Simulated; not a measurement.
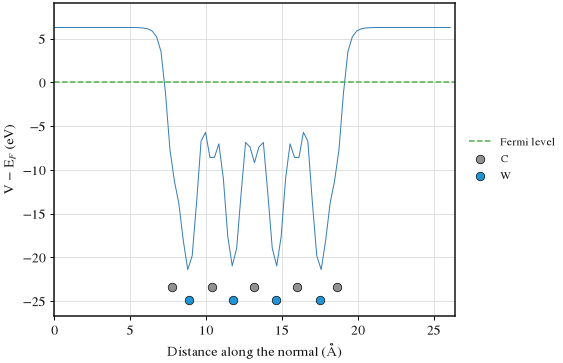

What does the plot show?

Plane-averaged electrostatic potential energy of an electron across the slab; circles at the bottom mark the heights of the atoms. System: a (001) slab cut from WC (P-6m2), of composition W₄C₅ (not the bulk's), ended by C planes, 9 atoms in the cell. Method: DFT PBE, scalar-relativistic, plane waves, PAW, no spin polarisation, 12×12×1 k mesh, Gaussian smearing of 0.1 eV.

The work function is 6.27 eV, the same on both faces. The two vacuum levels agree, so the slab has no net dipole along its normal. The outermost atoms are 10.8 Å apart, which leaves 15.5 Å of vacuum in a cell 26.4 Å high.

Spin-orbit coupling is left out, which matters for W.

A run of the PBE single point behind this took 39 s of wall time on 2 threads of Intel Xeon Platinum 8488C (Sapphire Rapids). Shared host; development build.
